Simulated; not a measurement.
# Ga vacancy in GaP: how the atoms around it move

A Ga vacancy in GaP, a crystal with space group F4̄3m: charge state −1, in a supercell of 53 atoms. The atoms were relaxed with r²SCAN.

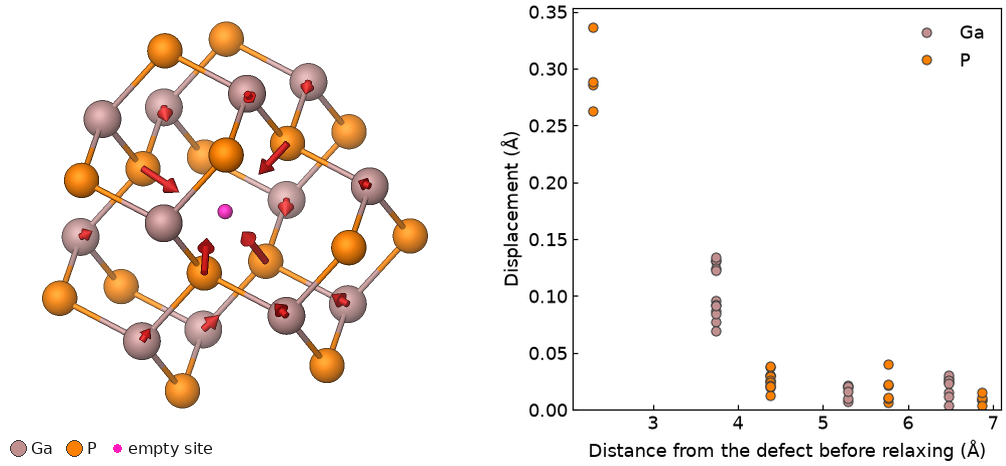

Left: the surroundings of the defect before relaxing, with arrows 4 times as long as the displacements. Right: how far each atom moves.

The nearest neighbours of the empty site are four P. Their distance from it shrinks from 2.29 to 2.00 Å on average. They don't all do so alike: afterwards they lie between 1.95 and 2.03 Å away. The largest displacement is 0.34 Å; beyond 5.6 Å, half the shortest distance between a defect and its periodic image, no atom moves by more than 0.04 Å.

Run time: 15 min on 4 threads of Arm Neoverse V2, shared host (relaxation of atoms, r2SCAN, Ga26P27, 53 atoms, charge -1, k-mesh 2×2×2, cutoff 500 eV).
